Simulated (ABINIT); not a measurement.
**A GW run on Cs2AgBiBr6 (Fm-3m) in ABINIT, with inputs changed**

A base run on Cs2AgBiBr6 (Fm-3m), then changed inputs.

Main program and level: ABINIT 10.8.3; PBE and many-body steps on it, plane waves.

## 1. Set-up

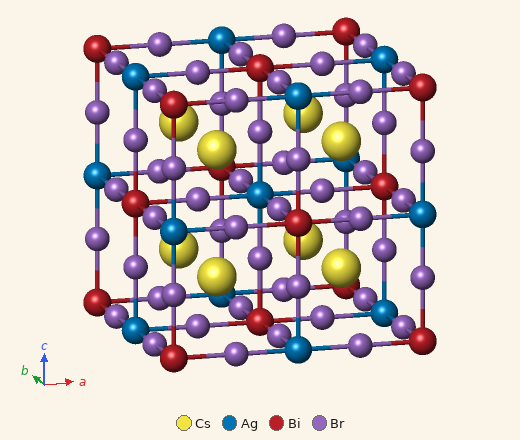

Start, viewed slightly off an axis; caesium yellow, silver blue, bismuth red, bromine purple. This picture shows the conventional cell, with its axes. Some periodic images of atoms are drawn too.

The cell and positions come from the Crystallography Open Database and are kept as given unless a step says otherwise. Spin-orbit coupling is left out unless a step names it.

## 2. Screening, 2×2×2 mesh, 265 bands, screening to 108.8 eV

This step: ABINIT 10.8.3; RPA screening on PBE, plane waves, norm-conserving pseudopotentials.

The RPA dielectric matrix is built and inverted for each q.

Input file run.abi:

```
acell 3*1.0 Angstrom
rprim 
  -0.000000000000 5.616100000000 5.616100000000
  5.616100000000 0.000000000000 5.616100000000
  5.616100000000 5.616100000000 -0.000000000000
ntypat 4
znucl 55 47 83 35
natom 10
typat 1 1 2 3 4 4 4 4 4 4
xred 
  0.250000000000 0.250000000000 0.250000000000
  0.750000000000 0.750000000000 0.750000000000
  0.500000000000 0.500000000000 0.500000000000
  0.000000000000 0.000000000000 0.000000000000
  0.250550000000 0.749450000000 0.250550000000
  0.250550000000 0.749450000000 0.749450000000
  0.749450000000 0.250550000000 0.749450000000
  0.749450000000 0.250550000000 0.250550000000
  0.250550000000 0.250550000000 0.749450000000
  0.749450000000 0.749450000000 0.250550000000
pp_dirpath "pseudos"
pseudos "Cs.upf, Ag.upf, Bi.upf, Br.upf"
ecut 37
ngkpt 2 2 2
nshiftk 1
shiftk 0 0 0
kptopt 1
chksymbreak 0
istwfk *1
occopt 1
irdwfk 1
optdriver 3
nband 265
ecuteps 4
inclvkb 2
awtr 1
symchi 1
indata_prefix "in"
outdata_prefix "out"
tmpdata_prefix "tmp"
```

Started as:

```sh
$ OMP_NUM_THREADS=1 mpirun -n 16 abinit run.abi > log
```

Output:

```text
.Version 10.8.3 of ABINIT. v10.8.2 released Aug 2026.

 Symmetries : space group Fm -3 m (#225); Bravais cF (face-center cubic)
[... echo of the input left out ...]
== DATASET  1 ==================================================================
-   mpi_nproc: 16, omp_nthreads: 1 (-1 if OMP is not activated)

--- !DatasetInfo
iteration_state: {dtset: 1, }
dimensions: {natom: 10, nkpt: 3, mband: 265, nsppol: 1, nspinor: 1, nspden: 1, mpw: 25821, }
cutoff_energies: {ecut:  37.0, pawecutdg:  -1.0, }
electrons: {nelect:   9.40000000E+01, charge:   0.00000000E+00, occopt:   1.00000000E+00, tsmear:   1.00000000E-02, }

 SCREENING: Calculation of the susceptibility and dielectric matrices

 Based on a program developped by R.W. Godby, V. Olevano, G. Onida, and L. Reining.
 Incorporated in ABINIT by V. Olevano, G.-M. Rignanese, and M. Torrent.
.Using double precision arithmetic ; gwpc =  8

[... cell and pseudopotentials left out ...]
--------------------------------------------------------------------------------

 ==== K-mesh for the wavefunctions ====
 Number of points in the irreducible wedge :     3
[... list of points left out ...]
 Together with 48 symmetry operations and time-reversal symmetry
 yields     8 points in the full Brillouin Zone.

 ==== Q-mesh for the screening function ====
 Number of points in the irreducible wedge :     3
[... list of points left out ...]
 Together with 48 symmetry operations and time-reversal symmetry
 yields     8 points in the full Brillouin Zone.

 setmesh: FFT mesh size selected  =    60x   60x   60
          total number of points  =       216000

 vcoul_init : cutoff-mode = AUXILIARY_FUNCTION
 q-points for optical limit:   1
     1)      0.000010    0.000020    0.000030

- screening: taking advantage of time-reversal symmetry
- Maximum band index for partially occupied states nbvw = 47
- Remaining bands to be divided among processors   nbcw = 218
- Number of bands treated by each node ~13

 Number of electrons calculated from density =   94.0000; Expected =   94.0000
 average of density, n =  0.039318
 r_s =    1.8243
 omega_plasma =   19.1273 [eV]

 calculating chi0 at frequencies [eV] :
  1    0.000000E+00    0.000000E+00
  2    0.000000E+00    1.912731E+01

--------------------------------------------------------------------------------
  q-point number  1        q = ( 0.000000, 0.000000, 0.000000) [r.l.u.]
--------------------------------------------------------------------------------
[... chi0 elements left out ...]
 For q-point:  0.000010 0.000020 0.000030
  dielectric constant =   5.6995
  dielectric constant without local fields =   6.6584

  Average fulfillment of the sum rule on Im[epsilon] for q-point    1 :     66.38  [%]
[... wings left out ...]
  q-point number  2        q = ( 0.500000, 0.000000, 0.000000) [r.l.u.]
--------------------------------------------------------------------------------
[... chi0 elements left out ...]
  Average fulfillment of the sum rule on Im[epsilon] for q-point    2 :     72.06  [%]

 [... 1 further q-points ...]
```

The job ended after 5.6 min (16 MPI ranks of Arm Neoverse N1, shared host; peak memory 22 GiB).

Numbers from this step:

```
ε∞ with local fields, on this mesh, along the program's q direction : 5.699
the same without local fields                                       : 6.658
plasma frequency                                                    : 19.13 eV
plane waves in the screening matrix                                 : 941
```

Local fields lower ε∞ by 14 %. On a Γ-centred mesh this coarse the value itself is usually too large, while a short band sum pulls it down.

## 3. Base

The self-energy is evaluated for the states that the input lists, and the levels follow from it, in one-shot runs by the linearised quasiparticle equation.

This step: G0W0 on PBE, plane waves, norm-conserving pseudopotentials.

run.abi: that of step 2 with these lines changed.

```diff
@@ -31,8 +31,19 @@
 irdwfk 1
-optdriver 3
+optdriver 4
 nband 265
+gwcalctyp 0
+ecutsigx 37
+symsigma 1
+nkptgw 3
+kptgw 
+  0.5000000000 0.5000000000 0.0000000000
+  0.5000000000 0.0000000000 0.0000000000
+  0.0000000000 0.0000000000 0.0000000000
+bdgw 
+  46 49
+  46 50
+  46 50
 ecuteps 4
-inclvkb 2
-awtr 1
-symchi 1
+irdscr 1
+ppmodel 1
 indata_prefix "in"
```

Output:

```text
.Version 10.8.3 of ABINIT. v10.8.2 released Aug 2026.

 Symmetries : space group Fm -3 m (#225); Bravais cF (face-center cubic)
[... echo of the input left out ...]
== DATASET  1 ==================================================================
-   mpi_nproc: 16, omp_nthreads: 1 (-1 if OMP is not activated)

--- !DatasetInfo
iteration_state: {dtset: 1, }
dimensions: {natom: 10, nkpt: 3, mband: 265, nsppol: 1, nspinor: 1, nspden: 1, mpw: 25821, }
cutoff_energies: {ecut:  37.0, pawecutdg:  -1.0, }
electrons: {nelect:   9.40000000E+01, charge:   0.00000000E+00, occopt:   1.00000000E+00, tsmear:   1.00000000E-02, }

 SIGMA: Calculation of the GW corrections

 Based on a program developped by R.W. Godby, V. Olevano, G. Onida, and L. Reining.
 Incorporated in ABINIT by V. Olevano, G.-M. Rignanese, and M. Torrent.
.Using double precision arithmetic ; gwpc =  8

[... cell and pseudopotentials left out ...]
--------------------------------------------------------------------------------

 ==== K-mesh for the wavefunctions ====
 Number of points in the irreducible wedge :     3
[... list of points left out ...]
 Together with 48 symmetry operations and time-reversal symmetry
 yields     8 points in the full Brillouin Zone.

 ==== Q-mesh for screening function ====
 Number of points in the irreducible wedge :     3
[... list of points left out ...]
 Together with 48 symmetry operations and time-reversal symmetry
 yields     8 points in the full Brillouin Zone.

 vcoul_init : cutoff-mode = AUXILIARY_FUNCTION
 q-points for optical limit:   1
     1)      0.000010    0.000020    0.000030
 setmesh: FFT mesh size selected  =    90x   90x   90
          total number of points  =       729000

 Number of electrons calculated from density =   94.0000; Expected =   94.0000
 average of density, n =  0.039318
 r_s =    1.8243
 omega_plasma =   19.1273 [eV]

 === KS Band Gaps ===
  >>>> For spin  1
   Minimum direct gap =   2.5385 [eV], located at k-point      :   0.5000  0.0000  0.0000
   Fundamental gap    =   1.2678 [eV], Top of valence bands at :   0.5000  0.5000  0.0000
                                       Bottom of conduction at :   0.5000  0.0000  0.0000
 SIGMA fundamental parameters:
 PLASMON POLE MODEL  1
 number of plane-waves for SigmaX                25821
 number of plane-waves for SigmaC and W            941
 number of plane-waves for wavefunctions         25821
 number of bands                                   265
 number of independent spin polarizations            1
 number of spinorial components                      1
 number of k-points in IBZ                           3
 number of q-points in IBZ                           3
 number of symmetry operations                      48
 number of k-points in BZ                            8
 number of q-points in BZ                            8
 number of frequencies for dSigma/dE                 9
 frequency step for dSigma/dE [eV]                0.25
 number of omega for Sigma on real axis              0
 max omega for Sigma on real axis  [eV]           0.00
 zcut for avoiding poles [eV]                     0.10

 EPSILON^-1 parameters (SCR file):
 dimension of the eps^-1 matrix on file            941
 dimension of the eps^-1 matrix used               941
 number of plane-waves for wavefunctions         25821
 number of bands                                   265
 number of q-points in IBZ                           3
 number of frequencies                               2
 number of real frequencies                          1
 number of imag frequencies                          1

 matrix elements of self-energy operator (all in [eV])

 Perturbative Calculation

--- !SelfEnergy_ee
iteration_state: {dtset: 1, }
kpoint     : [   0.500,    0.500,    0.000, ]
spin       : 1
KS_gap     :    2.823
QP_gap     :    3.548
Delta_QP_KS:    0.726
data: !SigmaeeData |
     Band     E0 <VxcDFT>   SigX SigC(E0)      Z dSigC/dE  Sig(E)    E-E0       E
       46   1.657 -18.574 -22.125   3.451   0.781  -0.280 -18.652  -0.078   1.579
       47   2.356 -17.325 -19.980   2.620   0.792  -0.262 -17.353  -0.028   2.328
       48   5.179 -11.650  -8.383  -2.405   0.809  -0.237 -10.953   0.698   5.876
       49   5.179 -11.650  -8.383  -2.405   0.809  -0.237 -10.953   0.698   5.876

--- !SelfEnergy_ee
iteration_state: {dtset: 1, }
kpoint     : [   0.500,    0.000,    0.000, ]
spin       : 1
KS_gap     :    2.538
QP_gap     :    3.589
Delta_QP_KS:    1.051
data: !SigmaeeData |
     Band     E0 <VxcDFT>   SigX SigC(E0)      Z dSigC/dE  Sig(E)    E-E0       E
       46   1.085 -15.711 -19.406   3.233   0.782  -0.280 -16.073  -0.362   0.723
       47   1.085 -15.711 -19.406   3.233   0.782  -0.280 -16.073  -0.362   0.723
[...]
--- !SelfEnergy_ee
iteration_state: {dtset: 1, }
kpoint     : [   0.000,    0.000,    0.000, ]
spin       : 1
KS_gap     :    3.010
QP_gap     :    3.734
Delta_QP_KS:    0.724
data: !SigmaeeData |
     Band     E0 <VxcDFT>   SigX SigC(E0)      Z dSigC/dE  Sig(E)    E-E0       E
[...]
48   4.672 -10.936  -7.719  -2.421   0.815  -0.227 -10.287   0.649   5.321
       49   4.672 -10.936  -7.719  -2.421   0.815  -0.227 -10.287   0.649   5.321
       50   4.672 -10.936  -7.719  -2.421   0.815  -0.227 -10.287   0.649   5.321

 New Fermi energy :        1.220109E-01 Ha ,    3.320085E+00 eV

 === QP Band Gaps ===
  >>>> For spin  1
   Minimum direct gap =   3.5485 [eV], located at k-point      :   0.5000  0.5000  0.0000
   Fundamental gap    =   1.9849 [eV], Top of valence bands at :   0.5000  0.5000  0.0000
                                       Bottom of conduction at :   0.5000  0.0000  0.0000

== END DATASET(S) ==============================================================
================================================================================

 -outvars: echo values of variables after computation  --------
           etotal      0.0000000000E+00
            nband         265
             nkpt           3
          spgroup         225
 [... the other variables as echoed above ...]

 Calculation completed.
```

Elapsed: 98 s, on 16 MPI ranks; peak memory 15 GiB.

This step gave:

```yaml
g0w0_gap_on_the_points_computed: 1.985 eV
starting_gap_on_the_mesh: 1.268 eV
k_of_the_valence_top: 0.5, 0.5, 0
k_of_the_conduction_bottom: 0.5, 0, 0
z_at_the_valence_top: 0.792
z_at_the_conduction_bottom: 0.815
least_direct_g0w0_gap_on_the_computed_points: 3.548 eV
```

The gap on the mesh goes from 1.27 eV to 1.98 eV, a correction of +0.72 eV.

## 4. Fewer bands in the self-energy

run.abi: that of step 3 with these lines changed.

```diff
@@ -32,3 +32,3 @@
 optdriver 4
-nband 265
+nband 67
 gwcalctyp 0
```

Output:

```text
.Version 10.8.3 of ABINIT. v10.8.2 released Aug 2026.

 Symmetries : space group Fm -3 m (#225); Bravais cF (face-center cubic)
[... echo of the input left out ...]
== DATASET  1 ==================================================================
-   mpi_nproc: 16, omp_nthreads: 1 (-1 if OMP is not activated)

--- !DatasetInfo
iteration_state: {dtset: 1, }
dimensions: {natom: 10, nkpt: 3, mband: 67, nsppol: 1, nspinor: 1, nspden: 1, mpw: 25821, }
cutoff_energies: {ecut:  37.0, pawecutdg:  -1.0, }
electrons: {nelect:   9.40000000E+01, charge:   0.00000000E+00, occopt:   1.00000000E+00, tsmear:   1.00000000E-02, }

 SIGMA: Calculation of the GW corrections

 Based on a program developped by R.W. Godby, V. Olevano, G. Onida, and L. Reining.
 Incorporated in ABINIT by V. Olevano, G.-M. Rignanese, and M. Torrent.
.Using double precision arithmetic ; gwpc =  8

[... cell and pseudopotentials left out ...]
--------------------------------------------------------------------------------

 ==== K-mesh for the wavefunctions ====
 Number of points in the irreducible wedge :     3
[... list of points left out ...]
 Together with 48 symmetry operations and time-reversal symmetry
 yields     8 points in the full Brillouin Zone.

 ==== Q-mesh for screening function ====
 Number of points in the irreducible wedge :     3
[... list of points left out ...]
 Together with 48 symmetry operations and time-reversal symmetry
 yields     8 points in the full Brillouin Zone.

 vcoul_init : cutoff-mode = AUXILIARY_FUNCTION
 q-points for optical limit:   1
     1)      0.000010    0.000020    0.000030
 setmesh: FFT mesh size selected  =    90x   90x   90
          total number of points  =       729000

 Number of electrons calculated from density =   94.0000; Expected =   94.0000
[...]
Perturbative Calculation

--- !SelfEnergy_ee
iteration_state: {dtset: 1, }
kpoint     : [   0.500,    0.500,    0.000, ]
spin       : 1
KS_gap     :    2.823
QP_gap     :    3.846
Delta_QP_KS:    1.023
data: !SigmaeeData |
     Band     E0 <VxcDFT>   SigX SigC(E0)      Z dSigC/dE  Sig(E)    E-E0       E
       46   1.657 -18.574 -22.125   4.414   0.795  -0.257 -17.888   0.687   2.343
       47   2.356 -17.325 -19.980   3.727   0.810  -0.235 -16.457   0.868   3.223
       48   5.179 -11.650  -8.383  -1.004   0.835  -0.197  -9.759   1.891   7.070
[...]
--- !SelfEnergy_ee
iteration_state: {dtset: 1, }
kpoint     : [   0.500,    0.000,    0.000, ]
spin       : 1
KS_gap     :    2.538
QP_gap     :    3.787
Delta_QP_KS:    1.248
data: !SigmaeeData |
     Band     E0 <VxcDFT>   SigX SigC(E0)      Z dSigC/dE  Sig(E)    E-E0       E
[...]
--- !SelfEnergy_ee
iteration_state: {dtset: 1, }
kpoint     : [   0.000,    0.000,    0.000, ]
spin       : 1
KS_gap     :    3.010
QP_gap     :    4.093
Delta_QP_KS:    1.083
data: !SigmaeeData |
     Band     E0 <VxcDFT>   SigX SigC(E0)      Z dSigC/dE  Sig(E)    E-E0       E
[...]
49   4.672 -10.936  -7.719  -1.108   0.840  -0.190  -9.164   1.773   6.445
       50   4.672 -10.936  -7.719  -1.108   0.840  -0.190  -9.164   1.773   6.445

 New Fermi energy :        1.580999E-01 Ha ,    4.302116E+00 eV

 === QP Band Gaps ===
  >>>> For spin  1
   Minimum direct gap =   3.7868 [eV], located at k-point      :   0.5000  0.0000  0.0000
   Fundamental gap    =   2.1573 [eV], Top of valence bands at :   0.5000  0.5000  0.0000
                                       Bottom of conduction at :   0.5000  0.0000  0.0000

== END DATASET(S) ==============================================================
================================================================================

 -outvars: echo values of variables after computation  --------
           etotal      0.0000000000E+00
            nband          67
             nkpt           3
          spgroup         225
 [... the other variables as echoed above ...]

 Calculation completed.
```

Run time: 45 s. Hardware: 16 MPI ranks; peak memory 14 GiB.

This step gave:

```yaml
g0w0_gap_on_the_points_computed: 2.158 eV
starting_gap_on_the_mesh: 1.268 eV
k_of_the_valence_top: 0.5, 0.5, 0
k_of_the_conduction_bottom: 0.5, 0, 0
z_at_the_valence_top: 0.81
z_at_the_conduction_bottom: 0.838
least_direct_g0w0_gap_on_the_computed_points: 3.787 eV
```

## 5. Broadening of the poles

run.abi: that of step 4 with these lines changed.

```diff
@@ -32,3 +32,3 @@
 optdriver 4
-nband 67
+nband 265
 gwcalctyp 0
@@ -48,2 +48,3 @@
 ppmodel 1
+zcut 0.5 eV
 indata_prefix "in"
```

Output:

```text
.Version 10.8.3 of ABINIT. v10.8.2 released Aug 2026.

 Symmetries : space group Fm -3 m (#225); Bravais cF (face-center cubic)
[... echo of the input left out ...]
== DATASET  1 ==================================================================
-   mpi_nproc: 16, omp_nthreads: 1 (-1 if OMP is not activated)

--- !DatasetInfo
iteration_state: {dtset: 1, }
dimensions: {natom: 10, nkpt: 3, mband: 265, nsppol: 1, nspinor: 1, nspden: 1, mpw: 25821, }
cutoff_energies: {ecut:  37.0, pawecutdg:  -1.0, }
[...]
Minimum direct gap =   3.5488 [eV], located at k-point      :   0.5000  0.5000  0.0000
   Fundamental gap    =   1.9849 [eV], Top of valence bands at :   0.5000  0.5000  0.0000
                                       Bottom of conduction at :   0.5000  0.0000  0.0000

== END DATASET(S) ==============================================================
================================================================================

 -outvars: echo values of variables after computation  --------
           etotal      0.0000000000E+00
            nband         265
             nkpt           3
          spgroup         225
 [... the other variables as echoed above ...]

 Calculation completed.
```

The job ended after 94 s (16 MPI ranks; peak memory 13 GiB; 25 min of CPU time).

This step gave:

* G0W0 gap on the points computed: 1.985 eV
* starting gap on the mesh: 1.268 eV
* k of the valence top: 0.5, 0.5, 0
* k of the conduction bottom: 0.5, 0, 0
* least direct G0W0 gap on the computed points: 3.548 eV

Against G0W0 in ABINIT (2×2×2 mesh, 265 bands, screening to 108.8 eV, Godby-Needs plasmon pole), the gap moves by +0.000 eV.

[end of part 1 of 2]

[Paths, hosts, dates, memory and timing lines, banners, echoed tables and standing remarks are left out of the program output.]

[Logs are printed without paths, hosts, clocks, repeated set-up lines and the standing remarks that a program may print on its own settings, such as how far it seeks lower states.]

[Runs of the session that timed out or met a known fault of the program may be left out.]

[Hosts, paths, dates, database ids (printed as entryN), source tags and the programs' standing remarks are cut or masked in the printed files.]

[G0W0 gaps are taken among the corrected bands and points alone; a level outside them can change the order at an edge.]

[Where the unnamed code stands beside ABINIT at settings called matched, ABINIT's density can come from a denser mesh and the files from another edition; pairs whose starting gaps differed by over 0.03 eV were left out, so agreement reads better than it is.]
